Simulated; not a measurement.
Values are calculated unless marked as measured or tabulated.
Ionisation ladder of americium, from Am to Am21+. Each ion is in the ground configuration listed by NIST, and IE = E(next ion) - E(this ion). Code: a radial shooting solver on a logarithmic mesh with Libxc functionals. Model: scalar-relativistic Kohn-Sham, PBE, spin-unpolarised, spherical densities, point nucleus.

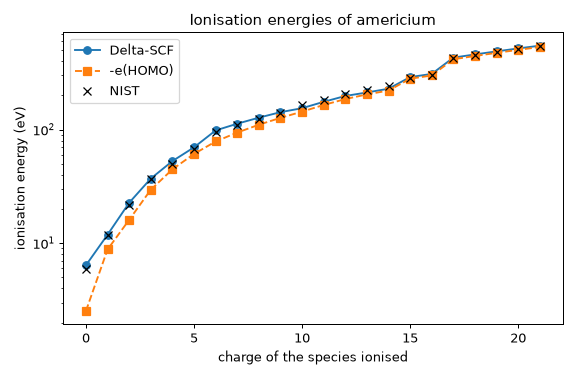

\begin{tabular}{lrrrrrrrr}
species & configuration & E (hartree) & IE, Delta-SCF (eV) & -e(HOMO) (eV) & HOMO & IE, NIST (eV) & kind & error (eV) \\ \hline
Am & [Rn] 5f7 7s2 & -30390.4240 & 6.392 & 2.530 & 5f & 5.974 & exp. & +0.418 \\
Am+ & [Rn] 5f7 7s1 & -30390.1891 & 11.876 & 8.806 & 5f & 11.7 & semi-emp. & +0.176 \\
Am2+ & [Rn] 5f7 & -30389.7527 & 22.692 & 16.054 & 5f & 21.7 & semi-emp. & +0.992 \\
Am3+ & [Rn] 5f6 & -30388.9188 & 37.031 & 29.551 & 5f & 36.8 & semi-emp. & +0.231 \\
Am4+ & [Rn] 5f5 & -30387.5579 & 52.799 & 44.651 & 5f & 50 & theory & +2.799 \\
Am5+ & [Rn] 5f4 & -30385.6176 & 69.767 & 61.047 & 5f & 68 & theory & +1.867 \\
Am6+ & [Rn] 5f3 & -30383.0537 & 98.325 & 78.562 & 5f & 95 & theory & +3.325 \\
Am7+ & [Hg] 5f3 6p5 & -30379.4403 & 112.68 & 94.193 & 5f & 110 & theory & +2.7 \\
Am8+ & [Hg] 5f3 6p4 & -30375.2994 & 127.37 & 110.31 & 5f & 125 & theory & +2.4 \\
Am9+ & [Hg] 5f3 6p3 & -30370.6186 & 142.37 & 126.88 & 5f & 141 & theory & +1.4 \\
Am10+ & [Hg] 5f3 6p2 & -30365.3865 & 154.29 & 143.88 & 5f & 163 & theory & -8.7 \\
Am11+ & [Hg] 5f2 6p2 & -30359.7162 & 175.60 & 164.80 & 5f & 184 & theory & -8.4 \\
Am12+ & [Hg] 5f1 6p2 & -30353.2629 & 197.66 & 185.60 & 6p & 206 & theory & -8.3 \\
Am13+ & [Hg] 6p2 & -30345.9989 & 212.26 & 204.15 & 6p & 225 & theory & -12.7 \\
Am14+ & [Hg] 6p1 & -30338.1984 & 228.93 & 220.70 & 6p & 242 & theory & -13.1 \\
Am15+ & [Hg] & -30329.7853 & 289.86 & 280.46 & 6s & 284 & theory & +5.9 \\
Am16+ & [Xe] 4f14 5d10 6s1 & -30319.1333 & 309.15 & 299.63 & 6s & 305 & theory & +4.1 \\
Am17+ & [Xe] 4f14 5d10 & -30307.7723 & 430.06 & 416.04 & 5d & 424 & theory & +6.1 \\
Am18+ & [Xe] 4f14 5d9 & -30291.9677 & 458.98 & 444.75 & 5d & 451 & theory & +8.0 \\
Am19+ & [Xe] 4f14 5d8 & -30275.1005 & 488.32 & 473.90 & 5d & 481 & theory & +7.3 \\
Am20+ & [Xe] 4f14 5d7 & -30257.1552 & 518.07 & 503.47 & 5d & 511 & theory & +7.1 \\
Am21+ & [Xe] 4f14 5d6 & -30238.1164 & 548.23 & 533.44 & 5d & 541 & theory & +7.2 \\
\end{tabular}

Reference values: NIST Atomic Spectra Database (exp. = measured, semi-emp. = semi-empirical, theory = theoretical value adopted there). Errors are taken from the NIST values before rounding. The ionisation energy per charge of the ion left behind rises most, in proportion, at Am17+ ([Xe] 4f14 5d10), from 18.185 to 23.892 eV. Against the entries that are not theoretical the mean signed error is +3.4 % and the largest +7.0 %. Spin polarisation and multiplet splitting are left out, so open shells lie too high by an amount that depends on their filling. Spin-orbit splitting is averaged out at the scalar-relativistic level.

Beside tabulated values, note that spin-unpolarised runs miss the spin-polarisation part of the exchange energy of open shells, and scalar-relativistic runs lack spin-orbit coupling.

Timing: 23 timed runs behind this took 0.23 to 4.9 s of wall time each (median 0.27 s), on one thread (processor not recorded).
